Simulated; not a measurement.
Phonon calculation, with input and output: MgB2 (part 1 of 2)

- system: MgB2 (3 atoms in the cell)
- method: DFT, r2SCAN, all-electron LAPW, scalar-relativistic; harmonic phonons by finite displacements, no spin polarisation

The structure derives from an entry of the Crystallography Open Database. It belongs to a series of runs on one base structure; here: volume scaled by 0.985. Figures and captions count atoms from 1; the log counts them from 0 in places.

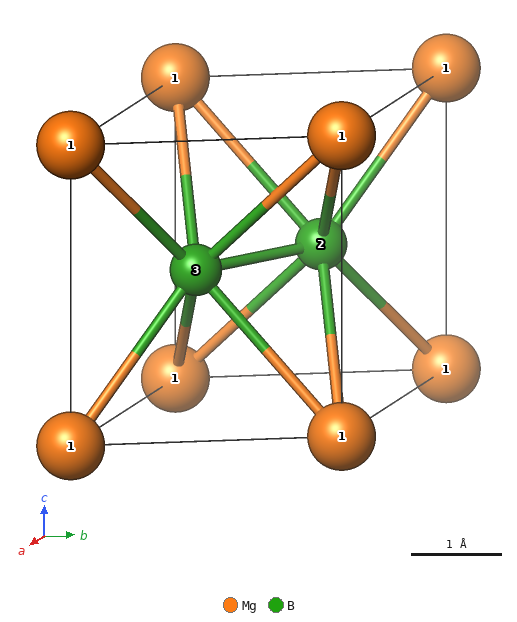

**Figure 1.** The structure as given in the input (ball-and-stick view of the cell of the calculation, seen slightly off an axis; atoms are numbered from 1 in the order of the input). Near neighbours in the crystal (not all of them lie inside the picture): Mg has 12 B at 2.48 Å; B has 3 B at 1.76 Å and 6 Mg at 2.48 Å.

Input:
```yaml
crystal:
  lattice:
    - [3.05470581805, 0.0, 0.0]
    - [-1.52735290903, 2.64545283952, 0.0]
    - [0.0, 0.0, 3.48959677388]
  atoms:
    - { symbol: Mg, position: [0.0, 0.0, 0.0] }
    - { symbol: B, position: [0.333333333333, 0.666666666667, 0.5] }
    - { symbol: B, position: [0.666666666667, 0.333333333333, 0.5] }
kpoints:
  mp_grid: { grid: [12, 12, 8] }
scf:
  occupations: { method: fermi_dirac, width: 0.1 }
hamiltonian:
  xc: r2scan
  pseudopotentials: { kind: all_electron, lapw: { basis_error: 0.001 } }
phonons:
  qmesh: [2, 2, 2]
  qpath:
    path:
      - [0.0, 0.0, 0.0]
      - [0.5, 0.0, 0.0]
      - [0.3333333333, 0.3333333333, 0.0]
      - [0.0, 0.0, 0.0]
      - [0.0, 0.0, 0.5]
      - [0.5, 0.0, 0.5]
      - [0.3333333333, 0.3333333333, 0.5]
      - [0.0, 0.0, 0.5]
      - [0.5, 0.0, 0.5]
    npoints: 6
  temperatures: { t_min: 0, t_max: 1000, t_step: 100 }
```

Run on 2 threads of Arm Neoverse V1, 24 GiB of memory available, shared host.

Launched with:
```bash
dft run input.yaml --threads 2 --pin off --max-ram 6144MiB --backend cpu --events-out ev --progress --plain --runs-dir out
```

The program's output:
```
LAPW: plane waves up to 9.166 Å⁻¹, error target 1.0e-3 eV per atom; small_component_spin mean_spin; B in spheres of 0.855 Å, 5 of its electrons in bands, Dirac shells []; Mg in spheres of 1.062 Å, 10 of its electrons in bands, Dirac shells [] (how accurate: hamiltonian.pseudopotentials.lapw.basis_error, Limitations)
Engine: dft, aarch64-unknown-linux-gnu
Pseudopotentials: kind: all_electron
Pseudopotential: Mg, LAPW, valence charge 10, lapw/all_electron/scalar/gaussian/Mg, Koelling and Harmon's equation, gaussian nucleus
Pseudopotential: B, LAPW, valence charge 5, lapw/all_electron/scalar/gaussian/B, Koelling and Harmon's equation, gaussian nucleus
Functional definition: r2SCAN
  parameter k0 = 0.174
  parameter k1 = 0.065
  parameter a1 = 4.9479
  exchange = r2scan_x(k0 = k0, k1 = k1, a1 = a1)
  correlation = r2scan_c
Crystal: 6 atoms, lattice volume = 56.399 Å³
Basis set: ecut = 320.1240349684128 eV, 733 PW (Γ), FFT grids on a1, a1+a2, a3, exchange–correlation at level 3
Bands: 28, of which v1, the nominal top of the filled ones, is band 20 counted from 1 (19 counted from 0)
Symmetry: 16 space group operations
k-points: 125 of 576
Non-local potential: Mg, projectors of the file, none
Non-local potential: B, projectors of the file, none
Initial density: superposition of atomic densities (chi_scale 0.1, normalization cell, long waves kept (reshape's long-wave potential 0.00 eV rms))
Initial wavefunctions: plane waves of lowest kinetic energy (no species holds an atomic orbital)
Functional: x = r2scan, c = r2scan; τ floored in thin density (d = 2e-4 eV/Å³)
iter 1 solved again at ethr=1.89e-2 eV; its pass at ethr=1.00e-1 eV (dr2=7.57e0 eV) is discarded
SCF iter   1: F=—  HF=-13619.124477 eV  |F-HF|=—  |Δ(HF+E_count)|=         —  Δρ=8.45e-2  dr2=7.57e0  dr2_τ=1.67e-1  ethr=1.89e-2  ⟨swp⟩=2.0  Hψ=24138  notcnv=0
preconditioner: auto → Kerker (q_TF=auto, 2.576 Å⁻¹)  [metal: Δε(μ)=0.094 eV  Ē_g=12.757 eV  σ=0.100 eV  W_gap=0.23  n_scr=16 (ndim 8)  ℏωp=19.8 eV  f_vac=0.000  D(μ)=0.83/eV (n_scr^D=2)]
SCF iter   2: F=—  HF=-13617.685143 eV  |F-HF|=—  |Δ(HF+E_count)|=    1.44e0  Δρ=5.56e-2  dr2=3.56e0  dr2_τ=1.23e-2  ethr=1.89e-2  ⟨swp⟩=2.1  Hψ=9262  notcnv=0  defer=3
iter 3 solved again at ethr=3.09e-4 eV; its pass at ethr=8.91e-3 eV (dr2=1.24e-1 eV) is discarded
SCF iter   3: F=—  HF=-13616.633576 eV  |F-HF|=—  |Δ(HF+E_count)|=    1.05e0  Δρ=1.16e-2  dr2=1.24e-1  dr2_τ=1.31e-2  ethr=3.09e-4  ⟨swp⟩=2.0  Hψ=17656  notcnv=0
SCF iter   4: F=—  HF=-13616.644766 eV  |F-HF|=—  |Δ(HF+E_count)|=         —  Δρ=3.82e-3  dr2=1.52e-2  dr2_τ=5.72e-4  ethr=3.09e-4  ⟨swp⟩=2.7  Hψ=9426  notcnv=0
the basis was enlarged: its passes take 1.7 MiB over the memory plan, 2 of 2 planned eigensolver slots
SCF iter   5: F=—  HF=-13616.645016 eV  |F-HF|=—  |Δ(HF+E_count)|=   2.50e-4  Δρ=1.31e-3  dr2=9.18e-4  dr2_τ=5.26e-4  ethr=3.81e-5  ⟨swp⟩=3.0  Hψ=9372  notcnv=0
SCF iter   6: F=—  HF=-13616.644938 eV  |F-HF|=—  |Δ(HF+E_count)|=   7.76e-5  Δρ=3.03e-4  dr2=5.29e-5  dr2_τ=2.43e-4  ethr=2.30e-6  ⟨swp⟩=2.5  Hψ=8451  notcnv=0
SCF iter   7: F=—  HF=-13616.644899 eV  |F-HF|=—  |Δ(HF+E_count)|=   3.94e-5  Δρ=1.03e-4  dr2=7.59e-6  dr2_τ=2.41e-7  ethr=1.32e-7  ⟨swp⟩=3.0  Hψ=9058  notcnv=0
SCF iter   8: F=—  HF=-13616.644935 eV  |F-HF|=—  |Δ(HF+E_count)|=   3.63e-5  Δρ=1.89e-5  dr2=2.76e-7  dr2_τ=7.16e-9  ethr=1.90e-8  ⟨swp⟩=3.0  Hψ=9626  notcnv=0
SCF iter   9: F=—  HF=-13616.644935 eV  |F-HF|=—  |Δ(HF+E_count)|=   1.29e-7  Δρ=5.56e-6  dr2=2.90e-8  dr2_τ=5.43e-10  ethr=6.90e-10  ⟨swp⟩=3.0  Hψ=9359  notcnv=0
SCF iter  10: F=-13616.644935 eV  HF=-13616.644935 eV  |F-HF|=2.56e-10  |Δ(HF+E_count)|=  9.51e-10  Δρ=7.13e-7  dr2=2.09e-10  dr2_τ=1.85e-10  ethr=7.26e-11  ⟨swp⟩=3.0  Hψ=9376  notcnv=0
the search or the solves at the SCF's close seem to have found levels that the self-consistency loop had missed (the run counts 2). By its estimate they hold under 1e-12 electrons; where the run keeps them, the occupations were computed again with them
SCF 1 converged in 10 iterations: F = -13616.644935 eV  dr2 = 2.09e-10
Initial density: handed on by an earlier stage of this run
Initial wavefunctions: those handed on with the density
iter 1 solved again at ethr=5.33e-12 eV; its pass at ethr=1.00e-1 eV (dr2=2.13e-9 eV) is discarded
SCF iter   1: F=—  HF=-13616.644899 eV  |F-HF|=—  |Δ(HF+E_count)|=         —  Δρ=3.01e-6  dr2=1.93e-9  dr2_τ=1.85e-9  ethr=5.33e-12  ⟨swp⟩=5.8  Hψ=20374  notcnv=0
preconditioner: auto → Kerker (q_TF=auto, 2.576 Å⁻¹)  [metal: Δε(μ)=0.041 eV  Ē_g=12.172 eV  σ=0.100 eV  W_gap=0.10  n_scr=16 (ndim 8)  ℏωp=19.8 eV  f_vac=0.000  D(μ)=1.35/eV (n_scr^D=6)]
iter 2 solved again at ethr=1.00e-12 eV; its pass at ethr=4.82e-12 eV (dr2=1.48e-10 eV) is discarded
SCF iter   2: F=-13616.644935 eV  HF=-13616.644935 eV  |F-HF|=1.02e-8  |Δ(HF+E_count)|=   3.58e-5  Δρ=1.06e-6  dr2=1.48e-10  dr2_τ=6.16e-10  ethr=2.06e-12 (applied; sched 1.00e-12)  ⟨swp⟩=2.0  Hψ=19257  notcnv=0
SCF 2 converged in 2 iterations: F = -13616.644935 eV  dr2 = 1.48e-10
phonons: the bands overlap, so this run is a metal and interpolates without the dipole-dipole term. If the crystal is really an insulator or semiconductor, its LO-TO splitting is missing
Symmetry: 1 space group operations
k-points: 292 of 576 (time reversal used)
Initial wavefunctions: plane waves of lowest kinetic energy (no species holds an atomic orbital; no wavefunctions were taken with the density)
iter 1 solved again at ethr=2.76e-7 eV; its pass at ethr=1.00e-1 eV (dr2=1.11e-4 eV) is discarded
SCF iter   1: F=—  HF=-13616.644559 eV  |F-HF|=—  |Δ(HF+E_count)|=         —  Δρ=2.90e-4  dr2=1.10e-4  dr2_τ=2.78e-6  ethr=2.76e-7  ⟨swp⟩=5.6  Hψ=71011  notcnv=0
preconditioner: auto → Kerker (q_TF=auto, 2.576 Å⁻¹)  [metal: Δε(μ)=0.037 eV  Ē_g=12.172 eV  σ=0.100 eV  W_gap=0.09  n_scr=16 (ndim 8)  ℏωp=19.8 eV  f_vac=0.000  D(μ)=1.35/eV (n_scr^D=6)]
SCF iter   2: F=—  HF=-13616.644556 eV  |F-HF|=—  |Δ(HF+E_count)|=   3.31e-6  Δρ=1.80e-4  dr2=4.44e-5  dr2_τ=3.26e-7  ethr=2.74e-7  ⟨swp⟩=2.0  Hψ=19413  notcnv=0
iter 3 solved again at ethr=3.65e-9 eV; its pass at ethr=1.11e-7 eV (dr2=1.46e-6 eV) is discarded
SCF iter   3: F=—  HF=-13616.644583 eV  |F-HF|=—  |Δ(HF+E_count)|=   2.77e-5  Δρ=3.00e-5  dr2=1.45e-6  dr2_τ=5.34e-8  ethr=3.65e-9  ⟨swp⟩=2.0  Hψ=36715  notcnv=0
SCF iter   4: F=—  HF=-13616.644583 eV  |F-HF|=—  |Δ(HF+E_count)|=   6.45e-8  Δρ=9.97e-6  dr2=9.39e-8  dr2_τ=2.16e-10  ethr=3.63e-9  ⟨swp⟩=2.9  Hψ=20161  notcnv=0
SCF iter   5: F=—  HF=-13616.644583 eV  |F-HF|=—  |Δ(HF+E_count)|=   2.00e-8  Δρ=2.46e-6  dr2=4.69e-9  dr2_τ=3.40e-10  ethr=2.35e-10  ⟨swp⟩=3.0  Hψ=20436  notcnv=0
SCF iter   6: F=-13616.644583 eV  HF=-13616.644583 eV  |F-HF|=2.49e-10  |Δ(HF+E_count)|=   3.75e-9  Δρ=7.06e-7  dr2=2.88e-10  dr2_τ=2.92e-10  ethr=1.17e-11  ⟨swp⟩=3.0  Hψ=21741  notcnv=0
SCF 3 converged in 6 iterations: F = -13616.644583 eV  dr2 = 2.88e-10
Symmetry: 2 space group operations
k-points: 190 of 576 (time reversal used)
iter 1 solved again at ethr=2.56e-6 eV; its pass at ethr=1.00e-1 eV (dr2=1.02e-3 eV) is discarded
SCF iter   1: F=—  HF=-13616.644707 eV  |F-HF|=—  |Δ(HF+E_count)|=         —  Δρ=1.27e-3  dr2=1.03e-3  dr2_τ=1.34e-5  ethr=2.56e-6  ⟨swp⟩=4.9  Hψ=42716  notcnv=0
preconditioner: auto → Kerker (q_TF=auto, 2.576 Å⁻¹)  [metal: Δε(μ)=0.010 eV  Ē_g=12.171 eV  σ=0.100 eV  W_gap=0.03  n_scr=16 (ndim 8)  ℏωp=19.8 eV  f_vac=0.000  D(μ)=1.35/eV (n_scr^D=6)]
SCF iter   2: F=—  HF=-13616.644465 eV  |F-HF|=—  |Δ(HF+E_count)|=   2.42e-4  Δρ=7.65e-4  dr2=3.89e-4  dr2_τ=1.67e-6  ethr=2.56e-6  ⟨swp⟩=2.0  Hψ=12634  notcnv=0
iter 3 solved again at ethr=1.17e-8 eV; its pass at ethr=9.72e-7 eV (dr2=4.69e-6 eV) is discarded
SCF iter   3: F=—  HF=-13616.644319 eV  |F-HF|=—  |Δ(HF+E_count)|=   1.46e-4  Δρ=7.64e-5  dr2=4.70e-6  dr2_τ=3.11e-7  ethr=1.17e-8  ⟨swp⟩=2.0  Hψ=24040  notcnv=0
SCF iter   4: F=—  HF=-13616.644353 eV  |F-HF|=—  |Δ(HF+E_count)|=   3.38e-5  Δρ=1.94e-5  dr2=2.61e-7  dr2_τ=1.03e-8  ethr=1.17e-8  ⟨swp⟩=3.0  Hψ=15006  notcnv=0
SCF iter   5: F=—  HF=-13616.644353 eV  |F-HF|=—  |Δ(HF+E_count)|=   9.96e-8  Δρ=6.45e-6  dr2=2.84e-8  dr2_τ=8.65e-9  ethr=6.54e-10  ⟨swp⟩=3.0  Hψ=13511  notcnv=0
SCF iter   6: F=—  HF=-13616.644353 eV  |F-HF|=—  |Δ(HF+E_count)|=   1.52e-8  Δρ=1.43e-6  dr2=1.22e-9  dr2_τ=8.31e-9  ethr=7.10e-11  ⟨swp⟩=3.0  Hψ=13171  notcnv=0
SCF iter   7: F=-13616.644353 eV  HF=-13616.644353 eV  |F-HF|=5.57e-10  |Δ(HF+E_count)|=   3.99e-9  Δρ=8.90e-7  dr2=3.21e-10  dr2_τ=7.81e-11  ethr=3.06e-12  ⟨swp⟩=3.0  Hψ=13175  notcnv=0
SCF 4 converged in 7 iterations: F = -13616.644353 eV  dr2 = 3.21e-10
k-points: 176 of 576 (time reversal used)
iter 1 solved again at ethr=2.48e-6 eV; its pass at ethr=1.00e-1 eV (dr2=9.91e-4 eV) is discarded
SCF iter   1: F=—  HF=-13616.644529 eV  |F-HF|=—  |Δ(HF+E_count)|=         —  Δρ=1.01e-3  dr2=9.90e-4  dr2_τ=2.25e-5  ethr=2.48e-6  ⟨swp⟩=4.8  Hψ=39569  notcnv=0
preconditioner: auto → Kerker (q_TF=auto, 2.576 Å⁻¹)  [metal: Δε(μ)=0.013 eV  Ē_g=12.172 eV  σ=0.100 eV  W_gap=0.03  n_scr=16 (ndim 8)  ℏωp=19.8 eV  f_vac=0.000  D(μ)=1.35/eV (n_scr^D=6)]
SCF iter   2: F=—  HF=-13616.644343 eV  |F-HF|=—  |Δ(HF+E_count)|=   1.85e-4  Δρ=5.94e-4  dr2=3.45e-4  dr2_τ=1.40e-6  ethr=2.48e-6  ⟨swp⟩=2.0  Hψ=11704  notcnv=0
iter 3 solved again at ethr=2.92e-8 eV; its pass at ethr=8.64e-7 eV (dr2=1.17e-5 eV) is discarded
SCF iter   3: F=—  HF=-13616.644244 eV  |F-HF|=—  |Δ(HF+E_count)|=   9.95e-5  Δρ=1.01e-4  dr2=1.17e-5  dr2_τ=3.79e-7  ethr=2.92e-8  ⟨swp⟩=2.0  Hψ=21743  notcnv=0
SCF iter   4: F=—  HF=-13616.644276 eV  |F-HF|=—  |Δ(HF+E_count)|=   3.18e-5  Δρ=2.80e-5  dr2=8.81e-7  dr2_τ=7.63e-9  ethr=2.91e-8  ⟨swp⟩=3.0  Hψ=13543  notcnv=0
SCF iter   5: F=—  HF=-13616.644276 eV  |F-HF|=—  |Δ(HF+E_count)|=   1.25e-8  Δρ=7.91e-6  dr2=7.91e-8  dr2_τ=2.35e-8  ethr=2.20e-9  ⟨swp⟩=2.9  Hψ=12029  notcnv=0
SCF iter   6: F=—  HF=-13616.644276 eV  |F-HF|=—  |Δ(HF+E_count)|=  6.55e-11  Δρ=2.40e-6  dr2=7.83e-9  dr2_τ=1.38e-8  ethr=1.98e-10  ⟨swp⟩=2.9  Hψ=11996  notcnv=0
SCF iter   7: F=—  HF=-13616.644276 eV  |F-HF|=—  |Δ(HF+E_count)|=   7.15e-9  Δρ=1.31e-6  dr2=1.77e-9  dr2_τ=6.66e-10  ethr=1.96e-11  ⟨swp⟩=2.2  Hψ=11744  notcnv=0
SCF iter   8: F=-13616.644276 eV  HF=-13616.644276 eV  |F-HF|=2.18e-11  |Δ(HF+E_count)|=  7.82e-11  Δρ=3.32e-7  dr2=1.35e-10  dr2_τ=6.04e-12  ethr=4.42e-12  ⟨swp⟩=3.0  Hψ=12137  notcnv=0
SCF 5 converged in 8 iterations: F = -13616.644276 eV  dr2 = 1.35e-10
iter 1 solved again at ethr=2.41e-6 eV; its pass at ethr=1.00e-1 eV (dr2=9.64e-4 eV) is discarded
SCF iter   1: F=—  HF=-13616.644525 eV  |F-HF|=—  |Δ(HF+E_count)|=         —  Δρ=9.95e-4  dr2=9.64e-4  dr2_τ=2.17e-5  ethr=2.41e-6  ⟨swp⟩=4.8  Hψ=39599  notcnv=0
preconditioner: auto → Kerker (q_TF=auto, 2.576 Å⁻¹)  [metal: Δε(μ)=0.023 eV  Ē_g=12.171 eV  σ=0.100 eV  W_gap=0.06  n_scr=16 (ndim 8)  ℏωp=19.8 eV  f_vac=0.000  D(μ)=1.35/eV (n_scr^D=6)]
SCF iter   2: F=—  HF=-13616.644345 eV  |F-HF|=—  |Δ(HF+E_count)|=   1.80e-4  Δρ=5.89e-4  dr2=3.39e-4  dr2_τ=1.38e-6  ethr=2.41e-6  ⟨swp⟩=2.0  Hψ=11704  notcnv=0
iter 3 solved again at ethr=2.84e-8 eV; its pass at ethr=8.49e-7 eV (dr2=1.14e-5 eV) is discarded
SCF iter   3: F=—  HF=-13616.644247 eV  |F-HF|=—  |Δ(HF+E_count)|=   9.82e-5  Δρ=9.91e-5  dr2=1.13e-5  dr2_τ=3.71e-7  ethr=2.84e-8  ⟨swp⟩=2.0  Hψ=21747  notcnv=0
SCF iter   4: F=—  HF=-13616.644279 eV  |F-HF|=—  |Δ(HF+E_count)|=   3.23e-5  Δρ=2.77e-5  dr2=8.57e-7  dr2_τ=7.76e-9  ethr=2.83e-8  ⟨swp⟩=3.0  Hψ=13544  notcnv=0
SCF iter   5: F=—  HF=-13616.644279 eV  |F-HF|=—  |Δ(HF+E_count)|=   1.67e-8  Δρ=7.86e-6  dr2=7.84e-8  dr2_τ=2.29e-8  ethr=2.14e-9  ⟨swp⟩=2.9  Hψ=12036  notcnv=0
SCF iter   6: F=—  HF=-13616.644279 eV  |F-HF|=—  |Δ(HF+E_count)|=  4.18e-11  Δρ=2.38e-6  dr2=7.71e-9  dr2_τ=1.31e-8  ethr=1.96e-10  ⟨swp⟩=2.9  Hψ=12000  notcnv=0
SCF iter   7: F=—  HF=-13616.644279 eV  |F-HF|=—  |Δ(HF+E_count)|=   6.89e-9  Δρ=1.29e-6  dr2=1.72e-9  dr2_τ=7.05e-10  ethr=1.93e-11  ⟨swp⟩=2.2  Hψ=11746  notcnv=0
SCF iter   8: F=-13616.644279 eV  HF=-13616.644279 eV  |F-HF|=3.09e-11  |Δ(HF+E_count)|=  1.09e-10  Δρ=3.38e-7  dr2=1.40e-10  dr2_τ=6.68e-12  ethr=4.29e-12  ⟨swp⟩=3.0  Hψ=12128  notcnv=0
SCF 6 converged in 8 iterations: F = -13616.644279 eV  dr2 = 1.40e-10
Basis set: ecut = 320.1240349684128 eV, 737 PW (Γ), FFT grids on a1, a2+a3, −2a2−a3, exchange–correlation at level 3
k-points: 111 of 576
iter 1 solved again at ethr=1.89e-2 eV; its pass at ethr=1.00e-1 eV (dr2=7.56e0 eV) is discarded
SCF iter   1: F=—  HF=-13619.124493 eV  |F-HF|=—  |Δ(HF+E_count)|=         —  Δρ=8.45e-2  dr2=7.57e0  dr2_τ=1.67e-1  ethr=1.89e-2  ⟨swp⟩=2.0  Hψ=21489  notcnv=0
preconditioner: auto → Kerker (q_TF=auto, 2.576 Å⁻¹)  [metal: Δε(μ)=0.094 eV  Ē_g=12.734 eV  σ=0.100 eV  W_gap=0.23  n_scr=16 (ndim 8)  ℏωp=19.8 eV  f_vac=0.000  D(μ)=0.83/eV (n_scr^D=4)]
SCF iter   2: F=—  HF=-13617.685149 eV  |F-HF|=—  |Δ(HF+E_count)|=    1.44e0  Δρ=5.56e-2  dr2=3.56e0  dr2_τ=1.23e-2  ethr=1.89e-2  ⟨swp⟩=2.1  Hψ=8223  notcnv=0  defer=2
iter 3 solved again at ethr=3.09e-4 eV; its pass at ethr=8.91e-3 eV (dr2=1.24e-1 eV) is discarded
SCF iter   3: F=—  HF=-13616.633585 eV  |F-HF|=—  |Δ(HF+E_count)|=    1.05e0  Δρ=1.16e-2  dr2=1.24e-1  dr2_τ=1.31e-2  ethr=3.09e-4  ⟨swp⟩=2.0  Hψ=15683  notcnv=0  defer=2
SCF iter   4: F=—  HF=-13616.644767 eV  |F-HF|=—  |Δ(HF+E_count)|=         —  Δρ=3.82e-3  dr2=1.52e-2  dr2_τ=5.76e-4  ethr=3.09e-4  ⟨swp⟩=2.8  Hψ=8371  notcnv=0  defer=1
the basis was enlarged: its passes take 1.7 MiB over the memory plan, 2 of 2 planned eigensolver slots
SCF iter   5: F=—  HF=-13616.645014 eV  |F-HF|=—  |Δ(HF+E_count)|=   2.47e-4  Δρ=1.31e-3  dr2=9.18e-4  dr2_τ=5.29e-4  ethr=3.81e-5  ⟨swp⟩=3.0  Hψ=8314  notcnv=0
SCF iter   6: F=—  HF=-13616.644935 eV  |F-HF|=—  |Δ(HF+E_count)|=   7.90e-5  Δρ=3.04e-4  dr2=5.33e-5  dr2_τ=2.42e-4  ethr=2.30e-6  ⟨swp⟩=2.7  Hψ=7488  notcnv=0
[... 45 lines left out ...]
SCF iter   4: F=—  HF=-13616.644242 eV  |F-HF|=—  |Δ(HF+E_count)|=   3.63e-5  Δρ=2.46e-5  dr2=4.81e-7  dr2_τ=8.09e-9  ethr=2.11e-8  ⟨swp⟩=3.0  Hψ=14317  notcnv=0
SCF iter   5: F=—  HF=-13616.644242 eV  |F-HF|=—  |Δ(HF+E_count)|=   9.66e-8  Δρ=7.20e-6  dr2=3.93e-8  dr2_τ=9.12e-9  ethr=1.20e-9  ⟨swp⟩=3.0  Hψ=13030  notcnv=0
SCF iter   6: F=—  HF=-13616.644242 eV  |F-HF|=—  |Δ(HF+E_count)|=   1.31e-8  Δρ=1.39e-6  dr2=1.26e-9  dr2_τ=8.60e-9  ethr=9.82e-11  ⟨swp⟩=3.0  Hψ=13134  notcnv=0
SCF iter   7: F=-13616.644242 eV  HF=-13616.644242 eV  |F-HF|=2.46e-10  |Δ(HF+E_count)|=   4.45e-9  Δρ=8.16e-7  dr2=2.95e-10  dr2_τ=1.02e-10  ethr=3.14e-12  ⟨swp⟩=3.0  Hψ=12870  notcnv=0
SCF 11 converged in 7 iterations: F = -13616.644242 eV  dr2 = 2.95e-10
iter 1 solved again at ethr=3.04e-6 eV; its pass at ethr=1.00e-1 eV (dr2=1.22e-3 eV) is discarded
```

Cost: the r2SCAN phonon run behind this took 14 min (wall time) on 2 threads of Arm Neoverse V1. The machine was shared with other jobs. The program was a development build.
